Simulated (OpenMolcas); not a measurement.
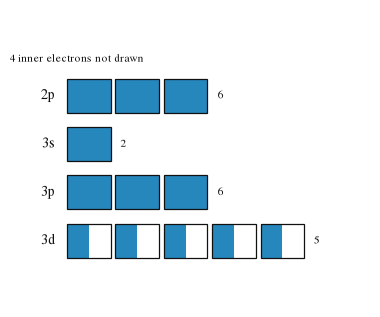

The outer shells of the leading configuration of the lowest level: a box for each of the 2l + 1 orbitals, shaded by the share of the shell that is filled, with the electron count at the right.

# Mn²⁺: multiconfigurational calculation (part 1 of 2)

- system: Mn²⁺, among 5 point charges of −2 e at 2.03 Å, trigonal bipyramid (D3h), axial distortion 0.98, whose field is part of the energies.
- method: state-averaged CASSCF, active space 5 electrons in the shell 3d, basis ANO-RCC-VTZP, DKH2 scalar Hamiltonian, spin-orbit coupling by RASSI with atomic mean-field integrals (OpenMolcas)

## Key numbers

- outcome: converged
- energy of the lowest spin-free term: −1161.87866 hartree
- energy of the lowest spin-orbit level: −1161.87873 hartree
- largest spread among components of a term: 0.0 cm⁻¹
- hardware: 1 thread of Intel Xeon (Sapphire Rapids), 10 GiB of memory available, shared host
- wall time: 32 s

## Notes

Without dynamic correlation the splittings between terms come out too large, often by 20 to 50 %. Limits: point charges lack covalency, field too small at true ligand charges; small active space favours high spin, ground spin may be wrong.

## Input
```
&GATEWAY
Coord
1

Mn 0.0 0.0 0.0
Basis=ANO-RCC-VTZP
Group=NoSym
NoMove
AngMom=0.0 0.0 0.0
AMFI
XField
5 Angstrom 0
2.030000 0.000000 0.000000 -2.000000
-1.015000 1.758032 0.000000 -2.000000
-1.015000 -1.758032 0.000000 -2.000000
0.000000 0.000000 1.989400 -2.000000
0.000000 0.000000 -1.989400 -2.000000
&SEWARD
&RASSCF
FileOrb=start.orb
Symmetry=1
Spin=6
nActEl=5 0 0
Inactive=9
Ras2=5
CIRoot=1 1 1
SDav=1
CIMx=300
Iter=120 100
PrWF=0.3
OrbListing=Nothing
MaxOrb=0
>>> COPY $Project.JobIph JOB001
&RASSCF
FileOrb=start.orb
Symmetry=1
Spin=4
nActEl=5 0 0
Inactive=9
Ras2=5
CIRoot=24 24 1
SDav=24
CIMx=300
Iter=120 100
PrWF=0.3
OrbListing=Nothing
MaxOrb=0
>>> COPY $Project.JobIph JOB002
&RASSCF
FileOrb=start.orb
Symmetry=1
Spin=2
nActEl=5 0 0
Inactive=9
Ras2=5
CIRoot=75 75 1
SDav=75
CIMx=300
Iter=120 100
PrWF=0.3
OrbListing=Nothing
MaxOrb=0
>>> COPY $Project.JobIph JOB003
&RASSI
NrOfJobIphs=3 1 24 75
1
1 2 3 4 5 6 7 8 9 10 11 12 13 14 15 16 17 18 19 20 21 22 23 24
1 2 3 4 5 6 7 8 9 10 11 12 13 14 15 16 17 18 19 20 21 22 23 24 25 26 27
28 29 30 31 32 33 34 35 36 37 38 39 40 41 42 43 44 45 46 47 48 49 50 51
52 53 54 55 56 57 58 59 60 61 62 63 64 65 66 67 68 69 70 71 72 73 74 75
IphNames
JOB001
JOB002
JOB003
EJob
SpinOrbit
DIPRint=1.0
SOCoupling=1000.0
Subsets=2
Property=9
'ANGMOM' 1 'ANGMOM' 2 'ANGMOM' 3 'MLTPL  1' 1 'MLTPL  1' 2 'MLTPL  1' 3
'AMFI' 1 'AMFI' 2 'AMFI' 3
SOProperty=3
'ANGMOM' 1 'ANGMOM' 2 'ANGMOM' 3
```

The file start.orb holds starting orbitals from an earlier step. A driver script formed the levels outside the program, from RASSI's spin-orbit matrix and the active-space energies, averaged over the components of each term or state.

Command:
```bash
OMP_NUM_THREADS=1 MOLCAS_MEM=1689 MOLCAS_PROJECT=a pymolcas a.inp > a.log  # once for each step of the input, in one work folder
```

## Log (extracts)
```
--- SEWARD ---
Basis set label: MN.ANO-RCC...6S5P3D2F1G.

      Electronic valence basis set:
      ------------------
      Associated Effective Charge  25.000000 au
      Associated Actual Charge     25.000000 au
      Nuclear Model: Point charge

      Shell  nPrim  nBasis  Cartesian Spherical Contaminant
         s      21       6        X
         p      15       5        X
         d      10       3                 X
         f       6       2                 X
         g       4       1                 X
                  Relativistic Douglas-Kroll-Hess integrals:
                    - DKH order of Hamiltonian: 2
                    - DKH order of Properties : 0
                  Atomic mean-field integrals
--- RASSCF ---
Wave function specifications:
      -----------------------------

      Number of closed shell electrons          18
      Number of electrons in active shells       5
      Max number of holes in RAS1 space          0
      Max nr of electrons in RAS3 space          0
      Number of inactive orbitals                9
      Number of active orbitals                  5
      Number of secondary orbitals              45
      Spin quantum number                      2.5
      State symmetry                             1
Orbital specifications:
      -----------------------

      Symmetry species                           1
                                                 a
      Frozen orbitals                            0
      Inactive orbitals                          9
      Active orbitals                            5
      RAS1 orbitals                              0
      RAS2 orbitals                              5
      RAS3 orbitals                              0
      Secondary orbitals                        45
      Deleted orbitals                           0
      Number of basis functions                 59
      Number of CSFs                             1
      Number of root(s) required                 1
      Iter CI   SX   CI       RASSCF       Energy    max ROT     max BLB   max BLB  Level Ln srch  Step   QN
          iter iter root      energy       change     param      element    value   shift minimum  type update
 Nr of preliminary CI iterations:   1
      Total energies have been shifted. Add                -1000.00 au
        1   1   16    1  -161.84052378    0.00E+00  -9.20E-02   12  29 1  1.36E-01*  0.38   0.00    SX    NO
        2   1   16    1  -161.87220438   -3.17E-02*  3.05E-02    8  22 1  8.41E-02*  0.48   0.00    SX    NO
        3   1   14    1  -161.87716593   -4.96E-03* -1.14E-02    9  23 1 -3.27E-02*  0.43   0.00    SX    NO
        4   1   15    1  -161.87826827   -1.10E-03*  8.11E-03    8  22 1  1.68E-02*  0.45   0.00    SX    NO
        5   1   13    1  -161.87855239   -2.84E-04* -3.14E-03    9  23 1 -9.03E-03*  0.44   0.80    QN   YES
        6   1   13    1  -161.87863946   -8.71E-05* -1.54E-03    9  23 1 -2.05E-03*  0.44   1.49    LS   YES
        7   1   12    1  -161.87865010   -1.06E-05*  2.41E-03    8  22 1  1.45E-03*  0.44   1.01    QN   YES
        8   1   12    1  -161.87865853   -8.42E-06* -1.08E-03   12  29 1 -4.09E-04*  0.44   1.32    QN   YES
        9   1    9    1  -161.87865928   -7.54E-07*  2.76E-04   12  29 1 -1.04E-04*  0.44   1.12    QN   YES
       10   1    9    1  -161.87865934   -6.05E-08*  1.82E-04   10  19 1  3.39E-05   0.44   1.59    QN   YES
       11   1    7    1  -161.87865936   -1.66E-08*  3.94E-05   10  27 1  1.28E-05   0.44   1.12    QN   YES
       12   1    7    1  -161.87865936   -1.14E-09   2.38E-05   12  29 1  6.11E-06   0.44   1.50    QN   YES
      Convergence after 12 iterations
       13   1    7    1  -161.87865936   -2.51E-10   2.38E-05   11  28 1 -1.17E-06   0.44   1.50    QN   YES
      Natural orbitals and occupation numbers for root  1
      sym 1:   1.000000   1.000000   1.000000   1.000000   1.000000
::    RASSCF root number  1 Total energy:  -1161.87865936
--- RASSCF ---
Wave function specifications:
      -----------------------------

      Number of closed shell electrons          18
      Number of electrons in active shells       5
      Max number of holes in RAS1 space          0
      Max nr of electrons in RAS3 space          0
      Number of inactive orbitals                9
      Number of active orbitals                  5
      Number of secondary orbitals              45
      Spin quantum number                      1.5
      State symmetry                             1
Orbital specifications:
      -----------------------

      Symmetry species                           1
                                                 a
      Frozen orbitals                            0
      Inactive orbitals                          9
      Active orbitals                            5
      RAS1 orbitals                              0
      RAS2 orbitals                              5
      RAS3 orbitals                              0
      Secondary orbitals                        45
      Deleted orbitals                           0
      Number of basis functions                 59
      Number of CSFs                            24
      Number of root(s) required                24
      Iter CI   SX   CI       RASSCF       Energy    max ROT     max BLB   max BLB  Level Ln srch  Step   QN
          iter iter root      energy       change     param      element    value   shift minimum  type update
 Nr of preliminary CI iterations:   1
      Total energies have been shifted. Add                -1000.00 au
        1   1   14    0  -161.69493024    0.00E+00  -1.91E-02   11  28 1 -2.25E-02*  0.43   0.00    SX    NO
        2   1   14    0  -161.69690328   -1.97E-03* -7.12E-03    8  21 1 -2.47E-02*  0.40   0.00    SX    NO
        3   1   14    0  -161.69724187   -3.39E-04* -8.25E-03    9  23 1  5.16E-03*  0.41   0.00    SX    NO
        4   1   13    0  -161.69734214   -1.00E-04* -6.32E-03    8  21 1 -6.00E-03*  0.40   0.00    SX    NO
        5   1   12    0  -161.69738913   -4.70E-05* -1.04E-02    9  23 1  2.00E-03*  0.40   1.08    QN   YES
        6   1   12    0  -161.69743272   -4.36E-05* -1.50E-02    9  23 1  2.33E-03*  0.40   2.50    LS   YES
        7   1   13    0  -161.69747472   -4.20E-05* -2.50E-02    7  22 1  2.67E-03*  0.40   2.05    QN   YES
        8   1   12    0  -161.69751914   -4.44E-05*  1.68E-02   14  18 1 -1.23E-03*  0.39   1.43    QN   YES
        9   1   11    0  -161.69754378   -2.46E-05*  1.33E-02   14  18 1 -1.02E-03*  0.39   1.82    LS   YES
       10   1   12    0  -161.69754996   -6.18E-06* -2.04E-03    9  23 1 -1.50E-03*  0.39   1.02    QN   YES
       11   1   12    0  -161.69755765   -7.69E-06*  8.70E-04    9  23 1 -4.67E-04*  0.39   1.33    QN   YES
       12   1   10    0  -161.69755850   -8.51E-07* -1.23E-04   13  30 1 -1.20E-04*  0.39   1.14    QN   YES
       13   1    9    0  -161.69755854   -4.77E-08* -3.58E-05   13  30 1 -3.60E-05   0.39   1.26    QN   YES
       14   1    6    0  -161.69755855   -3.58E-09   6.01E-06   12  29 1  3.31E-06   0.39   1.06    QN   YES
      Convergence after 14 iterations
       15   1    6    0  -161.69755855   -5.28E-11   6.01E-06   12  15 1 -1.02E-06   0.39   1.06    QN   YES
      Natural orbitals and occupation numbers for root  1
      sym 1:   0.957843   1.776454   1.001976   1.042157   0.221570
      Natural orbitals and occupation numbers for root  2
      sym 1:   1.042157   0.957843   0.221570   1.776454   1.001976
      Natural orbitals and occupation numbers for root  3
      sym 1:   0.641552   1.000000   1.000000   1.000000   1.358448
::    RASSCF root number  1 Total energy:  -1161.74474328
::    RASSCF root number  2 Total energy:  -1161.74474328
::    RASSCF root number  3 Total energy:  -1161.74022619
::    RASSCF root number  4 Total energy:  -1161.74022618
::    RASSCF root number  5 Total energy:  -1161.73606060
::    RASSCF root number  6 Total energy:  -1161.73567749
::    RASSCF root number  7 Total energy:  -1161.73567749
::    RASSCF root number  8 Total energy:  -1161.73535571
::    RASSCF root number  9 Total energy:  -1161.73506621
::    RASSCF root number 10 Total energy:  -1161.71431210
::    RASSCF root number 11 Total energy:  -1161.71431209
::    RASSCF root number 12 Total energy:  -1161.71375926
::    RASSCF root number 13 Total energy:  -1161.70744680
::    RASSCF root number 14 Total energy:  -1161.70744680
::    RASSCF root number 15 Total energy:  -1161.70131409
::    RASSCF root number 16 Total energy:  -1161.69226679
::    RASSCF root number 17 Total energy:  -1161.69226679
::    RASSCF root number 18 Total energy:  -1161.63954701
::    RASSCF root number 19 Total energy:  -1161.63927891
::    RASSCF root number 20 Total energy:  -1161.63843033
::    RASSCF root number 21 Total energy:  -1161.63686326
::    RASSCF root number 22 Total energy:  -1161.63686324
::    RASSCF root number 23 Total energy:  -1161.62976063
::    RASSCF root number 24 Total energy:  -1161.62976063
--- RASSCF ---
Wave function specifications:
      -----------------------------

      Number of closed shell electrons          18
      Number of electrons in active shells       5
      Max number of holes in RAS1 space          0
      Max nr of electrons in RAS3 space          0
      Number of inactive orbitals                9
      Number of active orbitals                  5
      Number of secondary orbitals              45
      Spin quantum number                      0.5
      State symmetry                             1
Orbital specifications:
      -----------------------

      Symmetry species                           1
                                                 a
      Frozen orbitals                            0
      Inactive orbitals                          9
      Active orbitals                            5
      RAS1 orbitals                              0
      RAS2 orbitals                              5
      RAS3 orbitals                              0
      Secondary orbitals                        45
      Deleted orbitals                           0
      Number of basis functions                 59
      Number of CSFs                            75
      Number of root(s) required                75
      Iter CI   SX   CI       RASSCF       Energy    max ROT     max BLB   max BLB  Level Ln srch  Step   QN
          iter iter root      energy       change     param      element    value   shift minimum  type update
 Nr of preliminary CI iterations:   1
      Total energies have been shifted. Add                -1000.00 au
        1   1   14    0  -161.59113119    0.00E+00  -1.86E-02   13  30 1 -1.37E-02*  0.38   0.00    SX    NO
        2   1   14    0  -161.59217455   -1.04E-03* -9.02E-03    8  21 1 -1.97E-02*  0.35   0.00    SX    NO
        3   1   13    0  -161.59253163   -3.57E-04*  1.31E-02    9  23 1  5.31E-03*  0.36   0.00    SX    NO
        4   1   14    0  -161.59276776   -2.36E-04* -8.08E-03    8  21 1 -7.64E-03*  0.35   0.00    SX    NO
        5   1   12    0  -161.59295593   -1.88E-04* -2.74E-02    9  23 1  2.49E-03*  0.35   1.75    QN   YES
        6   1   13    0  -161.59334601   -3.90E-04* -3.30E-02    8  21 1  6.72E-03*  0.33   2.39    LS   YES
        7   1   13    0  -161.59356130   -2.15E-04*  7.15E-03    8  21 1  1.01E-02*  0.32   1.10    QN   YES
        8   1   12    0  -161.59363759   -7.63E-05* -1.80E-03    8  21 1  3.09E-03*  0.31   1.38    QN   YES
        9   1   11    0  -161.59365096   -1.34E-05* -6.22E-04    9  23 1 -4.20E-04*  0.31   1.04    QN   YES
       10   1   10    0  -161.59365164   -6.84E-07* -1.70E-04    9  23 1 -2.30E-04*  0.31   1.36    QN   YES
       11   1    8    0  -161.59365174   -1.00E-07*  2.65E-05    9  20 1  1.59E-05   0.31   1.04    QN   YES
       12   1    7    0  -161.59365175   -2.35E-09   1.50E-05    9  26 1 -6.57E-06   0.31   1.50    QN   YES
      Convergence after 12 iterations
       13   1    7    0  -161.59365175   -5.34E-10   1.50E-05    8  21 1  2.02E-06   0.31   1.50    QN   YES
      Natural orbitals and occupation numbers for root  1
      sym 1:   0.997295   1.002708   0.246922   1.376581   1.376494
      Natural orbitals and occupation numbers for root  2
      sym 1:   1.002708   0.997296   0.246922   1.376491   1.376583
      Natural orbitals and occupation numbers for root  3
      sym 1:   1.053033   0.887311   1.047667   1.027838   0.984150
::    RASSCF root number  1 Total energy:  -1161.68251887
::    RASSCF root number  2 Total energy:  -1161.68251887
::    RASSCF root number  3 Total energy:  -1161.68086799
::    RASSCF root number  4 Total energy:  -1161.68086799
::    RASSCF root number  5 Total energy:  -1161.68068867
::    RASSCF root number  6 Total energy:  -1161.67980210
::    RASSCF root number  7 Total energy:  -1161.67860014
::    RASSCF root number  8 Total energy:  -1161.67860013
::    RASSCF root number  9 Total energy:  -1161.67630460
::    RASSCF root number 10 Total energy:  -1161.67630460
::    RASSCF root number 11 Total energy:  -1161.67434462
::    RASSCF root number 12 Total energy:  -1161.67402336
::    RASSCF root number 13 Total energy:  -1161.67401818
::    RASSCF root number 14 Total energy:  -1161.66279393
::    RASSCF root number 15 Total energy:  -1161.66279393
::    RASSCF root number 16 Total energy:  -1161.65511378
::    RASSCF root number 17 Total energy:  -1161.65511378
::    RASSCF root number 18 Total energy:  -1161.65188560
::    RASSCF root number 19 Total energy:  -1161.64759883
::    RASSCF root number 20 Total energy:  -1161.64748171
::    RASSCF root number 21 Total energy:  -1161.64685388
::    RASSCF root number 22 Total energy:  -1161.64285711
::    RASSCF root number 23 Total energy:  -1161.64285711
::    RASSCF root number 24 Total energy:  -1161.64218189
::    RASSCF root number 25 Total energy:  -1161.64218188
::    RASSCF root number 26 Total energy:  -1161.63884922
::    RASSCF root number 27 Total energy:  -1161.63884921
::    RASSCF root number 28 Total energy:  -1161.63809363
::    RASSCF root number 29 Total energy:  -1161.63157133
::    RASSCF root number 30 Total energy:  -1161.63147484
```

(Continued in part 2.)
